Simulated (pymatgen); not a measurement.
# Which form of Li₂CoGeO₄?

Li₂CoGeO₄ is shown here in two structures: orthorhombic Pmn2₁ with a = 6.345 Å, b = 5.561 Å and c = 5.101 Å, and monoclinic Pc with a = 5.106 Å, b = 5.524 Å, c = 8.214 Å and β = 128.4°; both cells were computed by DFT. Both patterns are computed, not measured: kinematic X-ray intensities for Co Kα radiation (1.7903 Å) from 1° to 40°, with B factors of 1.3 to 2.8 Å² and neutral spherical atoms. Lines under 2 % of the strongest are left out.

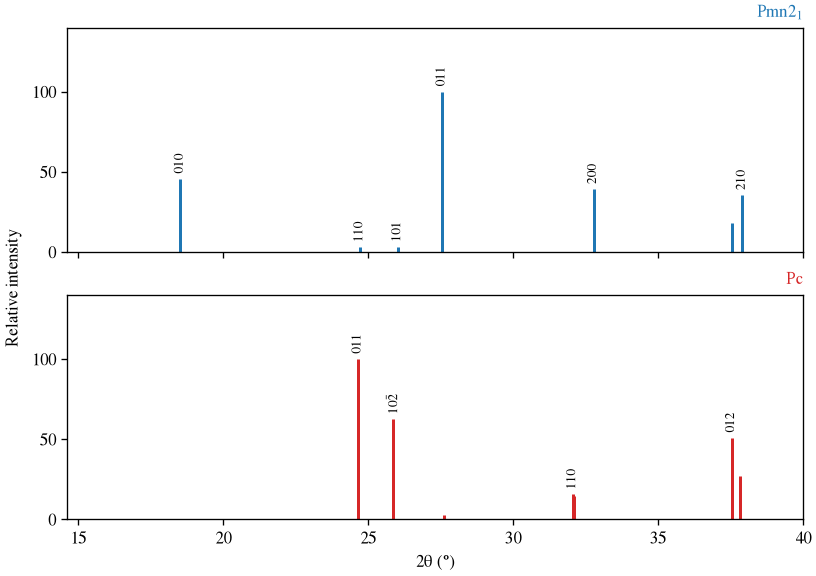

A line at 18.52° (46 %) points to Pmn2₁: Pc has none within 0.6° of it. The Pmn2₁ form takes 11.2 Å³ an atom, the Pc form 11.4 Å³. The simulation doesn't tell which of the two is stable.

Wall times of the underlying runs (pymatgen, X-ray powder pattern, Li2CoGeO4): 2 runs, 1.2 s each, on 1 thread of Arm Neoverse V2, shared host.
